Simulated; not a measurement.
# SnPHO3 (Cc): G0W0 under other settings

Aim: change settings of a G0W0 run on SnPHO3 (Cc) and see what moves.

Program: an electronic-structure code. Level of theory: G0W0 on PBE, plane waves, PAW; PAW set soft_1. Results are calculated unless marked as measured.

## (1) Set-up

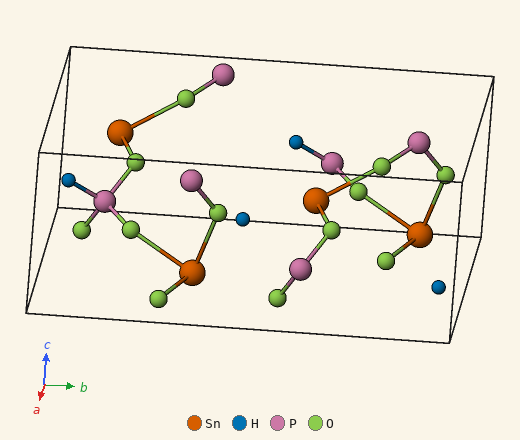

The cell as given, slightly off an axis (tin orange, hydrogen blue, phosphorus pink, oxygen green). This picture shows the conventional cell, with its axes. Bonds to atoms that aren't drawn are left out. Some periodic images of atoms are drawn too.

Coordinates:

```cif
data_structure
_symmetry_space_group_name_H-M 'P 1'
_symmetry_Int_Tables_number 1
_cell_length_a 7.1153
_cell_length_b 7.1153
_cell_length_c 4.6819
_cell_angle_alpha 104.807
_cell_angle_beta 104.807
_cell_angle_gamma 120.368
_cell_volume 175.43
loop_
_atom_site_label
_atom_site_type_symbol
_atom_site_fract_x
_atom_site_fract_y
_atom_site_fract_z
_atom_site_occupancy
Sn1 Sn 0.03463 0.75762 0.94131 1
Sn2 Sn 0.75762 0.03463 0.44131 1
H3 H 0.41254 0.30196 0.89693 1
H4 H 0.30196 0.41254 0.39693 1
P5 P 0.63862 0.36570 0.10893 1
P6 P 0.36570 0.63862 0.60893 1
O7 O 0.76269 0.60704 0.41906 1
O8 O 0.60704 0.76269 0.91906 1
O9 O 0.56563 0.14316 0.17399 1
O10 O 0.14316 0.56563 0.67399 1
O11 O 0.79227 0.39886 0.91665 1
O12 O 0.39886 0.79227 0.41665 1
```

Geometry: measured cell, ions relaxed with PBE. The runs that relaxed it are not among those shown.

## (2) The base run: 2×2×4 mesh, 398 empty bands, screening to 100 eV, PAW set soft_1 files

G0W0 replaces the xc potential by the self-energy, built once from these orbitals. Only a window of levels is corrected, while the sums run over the empty bands that the input names. This step takes PAW set soft_1 files.

input.yaml

```yaml
crystal:
  lattice:
    - [3.53785, -6.1734, 0.0]
    - [3.53785, 6.1734, 0.0]
    - [-2.4064519505, 0.0, 4.0161146174]
  atoms:
    - { symbol: Sn, position: [0.0346348397, 0.7576168482, 0.9413116492] }
    - { symbol: Sn, position: [0.7576168482, 0.0346348397, 0.4413116492] }
    - { symbol: H, position: [0.4125363365, 0.3019608886, 0.896928282] }
    - { symbol: H, position: [0.3019608886, 0.4125363365, 0.396928282] }
    - { symbol: P, position: [0.6386177545, 0.3656956079, 0.108934328] }
    - { symbol: P, position: [0.3656956079, 0.6386177545, 0.608934328] }
    - { symbol: O, position: [0.762687513, 0.6070401173, 0.4190579079] }
    - { symbol: O, position: [0.6070401173, 0.762687513, 0.9190579079] }
    - { symbol: O, position: [0.5656347291, 0.1431609431, 0.173991049] }
    - { symbol: O, position: [0.1431609431, 0.5656347291, 0.673991049] }
    - { symbol: O, position: [0.7922713772, 0.3988630448, 0.916646784] }
    - { symbol: O, position: [0.3988630448, 0.7922713772, 0.416646784] }
kpoints:
  mp_grid: { grid: [2, 2, 4] }
hamiltonian:
  xc: pbe
  pseudopotentials: { kind: paw, paw: { folder: soft_1 } }
scf:
  occupations: { method: fixed }
gw:
  n_empty_bands: 398
  ecut_chi: 100
  qp_bands: [v4, c4]
  qp_kpoints: band_edges
  screening: { model: contour_deformation }
```

Launch:

```
$ dft run input.yaml --threads 2 --pin off --max-ram 92160MiB --backend cuda --events-out ev --progress --plain --runs-dir out --devices 1 --max-vram 13GiB
```

Numbers of over 12 decimals in the logs are rounded to 6 here.

Output:

```text
GPUs: using 1 of 1 available (devices: 1).
Engine: dft, x86_64-unknown-linux-gnu
Pseudopotentials: kind: paw
Pseudopotential: Sn, paw, valence charge 14, recommended cutoff 420 eV (normal), soft_1/Sn.paw
Pseudopotential: H, paw, valence charge 1, recommended cutoff 420 eV (normal), soft_1/H.paw
Pseudopotential: P, paw, valence charge 5, recommended cutoff 420 eV (normal), soft_1/P.paw
Pseudopotential: O, paw, valence charge 6, recommended cutoff 420 eV (normal), soft_1/O.paw
Functional definition: PBE
  parameter kappa = 0.804
  parameter beta = 0.066725
  exchange = pbe_x(kappa = kappa, mu = beta*pi^2/3)
  correlation = pbe_c(beta = beta)
device memory: the entry about to start is reckoned to put 2.1 GiB on a device that reports 60.9 GiB free (of which the cap on the GPU budget leaves the run 13.0 GiB)
GPU FFT provider: cuFFT
GPU libraries: cuBLAS 13.8.2, cuFFT 12.4.0, cuSOLVER 12.3.4
Crystal: 12 atoms, lattice volume = 175.428 Å³
Basis set: ecut = 420 eV, 3423 PW (Γ)
Bands: 50, of which v1, the nominal top of the filled ones, is band 38 counted from 1 (37 counted from 0)
Symmetry: 2 space group operations
Space group: Cc (ITA 9), of the structure as read, at distance tolerance 5.6e-5 Å
k-points: 9 of 16 (time reversal used)
Non-local potential: Sn, projectors of the file, l = 0: 2, l = 1: 2, l = 2: 2, l = 3: 1
Non-local potential: H, projectors of the file, l = 0: 2, l = 1: 1
Non-local potential: P, projectors of the file, l = 0: 2, l = 1: 2, l = 2: 1
Non-local potential: O, projectors of the file, l = 0: 2, l = 1: 2, l = 2: 1
PAW form: soft (Blöchl's): semilocal exchange-correlation on the pseudo side does not see the compensation charge
PAW one-centre angular grid: Sn, 590 points (default); XC on 64 Gauss nodes
PAW one-centre angular grid: H, 110 points (default); XC on 64 Gauss nodes
PAW one-centre angular grid: P, 110 points (default); XC on 64 Gauss nodes
PAW one-centre angular grid: O, 110 points (default); XC on 64 Gauss nodes
Initial density: superposition of atomic densities (chi_scale 0.1, normalization cell, long waves kept (reshape's long-wave potential 0.29 eV rms))
Initial wavefunctions: pseudopotential atomic-orbital guess
GPU buffer pool allocated for 73728 grid points (all kernels)
GPU transforms: local potential and band sums: pruned to the plane-wave sphere, on 48×48×32
Functional: x = pbe(κ = 0.804, μ = 0.219515), c = pbe(β = 0.066725)
SCF iter   1: F=—  HF=-17002.346185 eV  |F-HF|=—  |Δ(HF+E_count)|=         —  Δρ=7.79e-2  dr2=9.51e0  ethr=3.10e-3  ⟨swp⟩=5.0  Hψ=1792  notcnv=0  defer=78
preconditioner: auto → Resta (q_TF=auto, 2.373 Å⁻¹)  ε∞=2.9  [insulator: Δε(μ)=3.884 eV  Ē_g=17.947 eV  n_scr=42 (ndim 8)  ℏωp=24.4 eV  f_vac=0.044  ε∞_Penn≈2.9]
[...]
NSCF: frozen V_eff on 1 k-points
device memory: the entry about to start is reckoned to put 0.8 GiB on a device that reports 57.6 GiB free (of which the cap on the GPU budget leaves the run 13.0 GiB)
NSCF: frozen V_eff on 1 k-points
SCF converged after 11 iterations
Free energy (F): -16999.564067 eV
Harris-Foulkes:  -16999.564067 eV  (|F-HF|=4.89e-9)
Internal energy: -16999.564067 eV  (E = F + TS)
E sigma→0 (E₀):  -16999.564067 eV
Fermi energy:    4.551416 eV
--- Per-component energies (eV) ---
  E_band       = -466.078454
  E_kinetic    = 1532.912107
  E_local      = -6093.872515  (includes V_loc(G=0)·N_el)
  E_nonlocal   = 665.668801
  E_hartree    = 2604.420075
  E_xc         = -848.729457
  E_vxc        = -857.810431  (∫ρ·V_xc dr)
  E_paw        = -10831.572988  (= ΣΔE_a)
  E_vpaw       = -921.822138  (= ΣTr[D̂ρ^β])
  E_aug_tail   = 0.003085  (compensation charges beyond the density's cutoff)
  E_ewald      = -4028.393175
  E_smearing   = -0.000000  (= −TS)
  E_closure    = 0.000000  (closes the sum)
  Σ components = -16999.564067   (vs F -16999.564067, Δ=0.00e0)
--- Band table (eV; the first three rows and the last of 9) ---
  k-point 0: bands = [... 34 lower, 2.7989, 2.8935, 3.7145, 4.5514, 8.3251, 9.5656, 9.6377, 9.8452, ... 8 higher]
  k-point 1: bands = [... 34 lower, 2.7632, 3.1447, 3.5445, 4.2663, 8.3206, 8.9760, 9.6202, 10.2104, ... 8 higher]
  k-point 2: bands = [... 34 lower, 3.1615, 3.1615, 3.7258, 3.7258, 8.1476, 8.1476, 10.0584, 10.0584, ... 8 higher]
  k-point 8: bands = [... 34 lower, 3.1697, 3.1697, 3.7717, 3.7717, 8.2024, 8.2024, 9.5552, 9.5552, ... 8 higher]
--- G₀W₀: contour deformation, 6 samples at zero and on the imaginary axis and 1 off it, 16 q-points, 398 empty bands' worth ---
  eigenvalues of the whole cell's RPA ε∞ on this k-mesh (on a slab, of 1 + 4πα/V) = 3.2867, 3.4093, 3.4594; static W/v taken at q = 0 is 0.294675
  gw.qp_kpoints: band_edges: 9 of 9 stored k-points solved, in 1 pass; an edge of the gap read off the rows below is read off those points alone
    ik  band        ε_KS         Σx   Σc(E_QP)       V_xc       Z   E_QP_lin       E_QP  E_QP is
     0    35      2.7989   -24.4958     4.2890   -19.1733  0.7608     1.7480     1.7655  root
     0    36      2.8935   -25.5053     4.7358   -19.7891  0.7517     1.8965     1.9132  root
     0    37      3.7145   -21.8878     3.0041   -17.8594  0.7789     2.6759     2.6903  root
     0    38      4.5514   -20.5090     2.0400   -17.5610  0.7909     3.6344     3.6435  root
     0    39      8.3251    -7.6778    -3.5273   -11.9599  0.8213     9.0861     9.0799  root
     0    40      9.5656    -9.4009    -3.6303   -13.9841  0.8060    10.5301    10.5185  root
     0    41      9.6377    -7.0314    -3.8335   -11.6809  0.8143    10.4625    10.4537  root
     0    42      9.8452    -8.6485    -3.7476   -13.3347  0.8058    10.7958    10.7838  root
[...]
8    39      8.2024    -7.5587    -3.3192   -11.5546  0.8205     8.8839     8.8790  root
     8    40      8.2024    -7.5587    -3.3192   -11.5546  0.8205     8.8839     8.8790  root
     8    41      9.5552    -8.3409    -3.7219   -12.9724  0.8114    10.4754    10.4648  root
     8    42      9.5552    -8.3409    -3.7219   -12.9724  0.8114    10.4754    10.4648  root
```

It took 16 s on 1 × NVIDIA H100 80GB HBM3 (shared by 6 runs) with 2 threads of AMD EPYC 7R13 (Zen 3), shared host; peak memory 1.5 GiB; 18 s of CPU time.

In the SCF lines HF is the Harris–Foulkes energy and dr2 the Hartree energy of the density residual, in eV; the loop may stop once dr2 is under the threshold and the program's other checks hold. Hψ counts applications of the Hamiltonian.

Numbers from this step:

```yaml
bands_summed: 436
rpa_eps_infinity_on_this_mesh_eigenvalues: 3.287, 3.409, 3.459
plane_waves_in_the_screening_matrix: 389
q_points_in_the_mesh: 16
g0w0_gap_on_the_mesh: 5.188 eV
k_of_the_valence_top: 0, 0, 0
k_of_the_conduction_bottom: 0, 0, -0.5
starting_gap_on_the_mesh: 3.596 eV
z_at_the_valence_top: 0.7909
z_at_the_conduction_bottom: 0.8193
least_direct_g0w0_gap_on_the_computed_points: 5.436 eV
```

The gap on the mesh goes from 3.60 eV to 5.19 eV, a correction of +1.59 eV. Between the two edge states, bare exchange in place of the xc potential would open the gap by 6.96 eV, and correlation takes back 5.37 eV.

## (3) Variant: potentials

Other atomic data (norm-conserving) test the pseudisation: the cutoff goes from 420 to 1240 eV, with the same valence electrons.

This step: G0W0 on PBE, plane waves, norm-conserving pseudopotentials.

Edit input.yaml of step 2 so:

```diff
@@ -22,3 +22,3 @@
   xc: pbe
-  pseudopotentials: { kind: paw, paw: { folder: soft_1 } }
+  pseudopotentials: { kind: nc }
 scf:
```

Output:

```text
GPUs: using 1 of 1 available (devices: 1).
[...]
GPU FFT provider: cuFFT
GPU libraries: cuBLAS 13.8.2, cuFFT 12.4.0, cuSOLVER 12.3.4
Crystal: 12 atoms, lattice volume = 175.428 Å³
Basis set: ecut = 1240 eV, 17439 PW (Γ)
Bands: 50, of which v1, the nominal top of the filled ones, is band 38 counted from 1 (37 counted from 0)
[... 1 set-up line as in the run before ...]
[...]
k-points: 9 of 16 (time reversal used)
[...]
GPU buffer pool allocated for 437400 grid points (all kernels)
[...]
SCF iter   1: F=—  HF=-7616.466663 eV  |F-HF|=—  |Δ(HF+E_count)|=         —  Δρ=8.34e-2  dr2=1.02e1  ethr=3.10e-3  ⟨swp⟩=9.1  Hψ=2619  notcnv=0  defer=86
[...]
SCF iter  11: F=-7613.106546 eV  HF=-7613.106546 eV  |F-HF|=3.35e-9  |Δ(HF+E_count)|=   2.93e-8  Δρ=3.38e-6  dr2=1.80e-8  ethr=1.32e-10  ⟨swp⟩=5.0  Hψ=1389  notcnv=0
SCF 1 converged in 11 iterations: F = -7613.106546 eV  dr2 = 1.80e-8
[...]
0    35      2.8366   -24.5287     4.2913   -19.1934  0.7606     1.7748     1.7926  root
     0    36      2.9353   -25.5057     4.7297   -19.7810  0.7517     1.9231     1.9404  root
     0    37      3.7536   -21.9030     2.9989   -17.8706  0.7789     2.7055     2.7201  root
     0    38      4.5882   -20.5226     2.0361   -17.5672  0.7908     3.6596     3.6689  root
     0    39      8.3675    -7.6765    -3.5321   -11.9623  0.8214     9.1274     9.1213  root
     0    40      9.6118    -9.3899    -3.6394   -13.9819  0.8060    10.5759    10.5644  root
     0    41      9.6791    -7.0161    -3.8397   -11.6707  0.8144    10.5027    10.4940  root
     0    42      9.8846    -8.6323    -3.7545   -13.3246  0.8058    10.8343    10.8224  root
[...]
8    39      8.2450    -7.5536    -3.3243   -11.5527  0.8205     8.9246     8.9198  root
     8    40      8.2450    -7.5536    -3.3243   -11.5527  0.8205     8.9246     8.9198  root
     8    41      9.5972    -8.3306    -3.7287   -12.9680  0.8114    10.5165    10.5059  root
     8    42      9.5972    -8.3306    -3.7287   -12.9680  0.8114    10.5165    10.5059  root
[key lines of the parts left out:]
SCF converged after 11 iterations
Free energy (F): -7613.106546 eV
Fermi energy:    4.588150 eV
```

It took 35 s on 1 × NVIDIA H100 80GB HBM3 (shared by 6 runs) with 2 threads; peak memory 2.6 GiB.

The G0W0 gap on the mesh is 5.202 eV.

Against the base:

```tsv
setting	base	variant
files	PAW set soft_1	norm-conserving
```

```tsv
quantity	variant	base
starting gap on the mesh	3.601	3.596
G0W0 gap on the mesh	5.202	5.188
least direct G0W0 gap on the computed points	5.452	5.436
Z at the valence top	0.791	0.791
Z at the conduction bottom	0.819	0.819
```

## (4) Variant: potentials

This step: G0W0 on PBE, plane waves, PAW.

Edit input.yaml of step 3 so:

```diff
@@ -22,3 +22,3 @@
   xc: pbe
-  pseudopotentials: { kind: nc }
+  pseudopotentials: { kind: paw, source: dft }
 scf:
```

Output:

```text
GPUs: using 1 of 1 available (devices: 1).
[...]
GPU FFT provider: cuFFT
GPU libraries: cuBLAS 13.8.2, cuFFT 12.4.0, cuSOLVER 12.3.4
Crystal: 12 atoms, lattice volume = 175.428 Å³
Basis set: ecut = 930 eV, 11341 PW (Γ)
Bands: 58, of which v1, the nominal top of the filled ones, is band 46 counted from 1 (45 counted from 0)
[... 1 set-up line as in the run before ...]
[...]
k-points: 9 of 16 (time reversal used)
[...]
GPU buffer pool allocated for 345600 grid points (all kernels)
[...]
SCF iter   1: F=—  HF=-24406.558812 eV  |F-HF|=—  |Δ(HF+E_count)|=         —  Δρ=9.06e-2  dr2=1.37e1  ethr=3.10e-3  ⟨swp⟩=5.0  Hψ=1931  notcnv=0  defer=86
[...]
SCF iter  11: F=-24401.549036 eV  HF=-24401.549036 eV  |F-HF|=2.44e-8  |Δ(HF+E_count)|=   5.32e-8  Δρ=6.00e-6  dr2=5.05e-8  ethr=1.09e-10  ⟨swp⟩=3.2  Hψ=1125  notcnv=0
SCF 1 converged in 11 iterations: F = -24401.549036 eV  dr2 = 5.05e-8
[...]
0    43      3.4347   -24.4921     4.2811   -19.1718  0.7607     2.3779     2.3957  root
     0    44      3.5320   -25.4973     4.7270   -19.7797  0.7516     2.5243     2.5415  root
     0    45      4.3512   -21.8864     2.9977   -17.8597  0.7787     3.3077     3.3223  root
     0    46      5.1900   -20.5021     2.0331   -17.5554  0.7906     4.2672     4.2765  root
     0    47      8.9631    -7.6759    -3.5325   -11.9581  0.8212     9.7189     9.7128  root
     0    48     10.2031    -9.3861    -3.6415   -13.9710  0.8058    11.1579    11.1465  root
     0    49     10.2748    -7.0180    -3.8429   -11.6681  0.8142    11.0905    11.0819  root
     0    50     10.4829    -8.6341    -3.7569   -13.3208  0.8056    11.4245    11.4127  root
[...]
8    47      8.8407    -7.5531    -3.3247   -11.5491  0.8204     9.5168     9.5120  root
     8    48      8.8407    -7.5531    -3.3247   -11.5491  0.8204     9.5168     9.5120  root
     8    49     10.1915    -8.3290    -3.7311   -12.9614  0.8113    11.1033    11.0928  root
     8    50     10.1915    -8.3290    -3.7311   -12.9614  0.8113    11.1033    11.0928  root
[key lines of the parts left out:]
SCF converged after 11 iterations
Free energy (F): -24401.549036 eV
Fermi energy:    5.190011 eV
```

Run time: 35 s. Hardware: 1 × NVIDIA H100 80GB HBM3 (shared by 6 runs) with 2 threads; peak memory 2.3 GiB.

The G0W0 gap on the mesh is 5.186 eV.

Against the base:

```tsv
setting	base	variant
files	PAW set soft_1	hard PAW
```

```tsv
quantity	variant	base
starting gap on the mesh	3.595	3.596
G0W0 gap on the mesh	5.186	5.188
least direct G0W0 gap on the computed points	5.436	5.436
Z at the valence top	0.791	0.791
Z at the conduction bottom	0.819	0.819
```

## (5) Variant: frequency model

A plasmon pole stands in for the full frequency dependence of the screening; this run shows what that costs in accuracy.

This step: G0W0 on PBE, plane waves, PAW; PAW set soft_1.

Edit input.yaml of step 4 so:

```diff
@@ -22,3 +22,3 @@
   xc: pbe
-  pseudopotentials: { kind: paw, source: dft }
+  pseudopotentials: { kind: paw, paw: { folder: soft_1 } }
 scf:
@@ -30,2 +30,2 @@
   qp_kpoints: band_edges
-  screening: { model: contour_deformation }
+  screening: { model: godby_needs }
```

Output:

```text
GPUs: using 1 of 1 available (devices: 1).
[...]
GPU FFT provider: cuFFT
GPU libraries: cuBLAS 13.8.2, cuFFT 12.4.0, cuSOLVER 12.3.4
Crystal: 12 atoms, lattice volume = 175.428 Å³
Basis set: ecut = 420 eV, 3423 PW (Γ)
Bands: 50, of which v1, the nominal top of the filled ones, is band 38 counted from 1 (37 counted from 0)
[... 1 set-up line as in the run before ...]
[...]
k-points: 9 of 16 (time reversal used)
[...]
GPU buffer pool allocated for 73728 grid points (all kernels)
[...]
SCF iter   1: F=—  HF=-17002.346185 eV  |F-HF|=—  |Δ(HF+E_count)|=         —  Δρ=7.79e-2  dr2=9.51e0  ethr=3.10e-3  ⟨swp⟩=5.0  Hψ=1792  notcnv=0  defer=78
[...]
SCF iter  11: F=-16999.564067 eV  HF=-16999.564067 eV  |F-HF|=4.89e-9  |Δ(HF+E_count)|=   1.71e-8  Δρ=1.84e-6  dr2=6.44e-9  ethr=1.32e-10  ⟨swp⟩=1.8  Hψ=1068  notcnv=0
SCF 1 converged in 11 iterations: F = -16999.564067 eV  dr2 = 6.44e-9
[...]
0    35      2.7989   -24.4958     4.2957   -19.1733  0.7856     1.7643     1.7721  root
     0    36      2.8935   -25.5053     4.7391   -19.7891  0.7786     1.9089     1.9164  root
     0    37      3.7145   -21.8878     3.0073   -17.8594  0.8000     2.6872     2.6935  root
     0    38      4.5514   -20.5090     2.0507   -17.5610  0.8083     3.6501     3.6541  root
     0    39      8.3251    -7.6778    -3.5072   -11.9599  0.8380     9.1031     9.1000  root
     0    40      9.5656    -9.4009    -3.5762   -13.9841  0.8257    10.5781    10.5726  root
     0    41      9.6377    -7.0314    -3.7935   -11.6809  0.8351    10.4979    10.4938  root
     0    42      9.8452    -8.6485    -3.6906   -13.3347  0.8270    10.8464    10.8408  root
[...]
8    39      8.2024    -7.5587    -3.3006   -11.5546  0.8373     8.9001     8.8977  root
     8    40      8.2024    -7.5587    -3.3006   -11.5546  0.8373     8.9001     8.8977  root
     8    41      9.5552    -8.3409    -3.6771   -12.9724  0.8311    10.5146    10.5096  root
     8    42      9.5552    -8.3409    -3.6771   -12.9724  0.8311    10.5146    10.5096  root
[key lines of the parts left out:]
SCF converged after 11 iterations
Free energy (F): -16999.564067 eV
Fermi energy:    4.551416 eV
```

The job ended after 35 s (1 × NVIDIA H100 80GB HBM3 (shared by 6 runs) with 2 threads; peak memory 1.8 GiB).

The G0W0 gap on the mesh is 5.198 eV.

Against the base:

```tsv
setting	base	variant
frequency model	contour deformation	plasmon pole
```

```tsv
quantity	variant	base
starting gap on the mesh	3.596	3.596
G0W0 gap on the mesh	5.198	5.188
least direct G0W0 gap on the computed points	5.446	5.436
Z at the valence top	0.808	0.791
Z at the conduction bottom	0.836	0.819
```

## (6) Summary of results

| Quantity | Value |
| --- | --- |
| base | 5.19 eV, 16 s |
| potentials | 5.20 eV, 35 s |
| potentials | 5.19 eV, 35 s |
| frequency model | 5.20 eV, 35 s |

Potentials: the gap moves by +0.01 eV and the time by a factor of 2.1 (the plane-wave cutoff goes from 420 to 1240 eV). Potentials: the gap moves by −0.001 eV and the time by a factor of 2.1 (the plane-wave cutoff goes from 420 to 930 eV). Frequency model: the gap moves by +0.01 eV and the time by a factor of 2.1. All runs here use a coarse mesh and modest cutoffs; they test settings and are not final values. The 2×2×4 mesh is coarse for this cell (its supercell is 14 Å along the shortest edge). The RPA ε∞ on it, from the PBE start, is 3.29, 3.41 and 3.46; such meshes misread the long-range screening, most where the gap is narrow. The many-body steps are scalar-relativistic: spin-orbit coupling is not in them.

[Paths, hosts, dates, memory and timing lines, banners, echoed tables and standing remarks are left out of the program output.]

[Logs are printed without paths, hosts, clocks, repeated set-up lines and the standing remarks that a program may print on its own settings, such as how far it seeks lower states.]

[Runs of the session that timed out or met a known fault of the program may be left out.]

[Cells called generated may have been cut or substituted from an entry of the Crystallography Open Database or the Materials Project.]

[Hosts, paths, dates, database ids (printed as entryN), source tags and the programs' standing remarks are cut or masked in the printed files.]
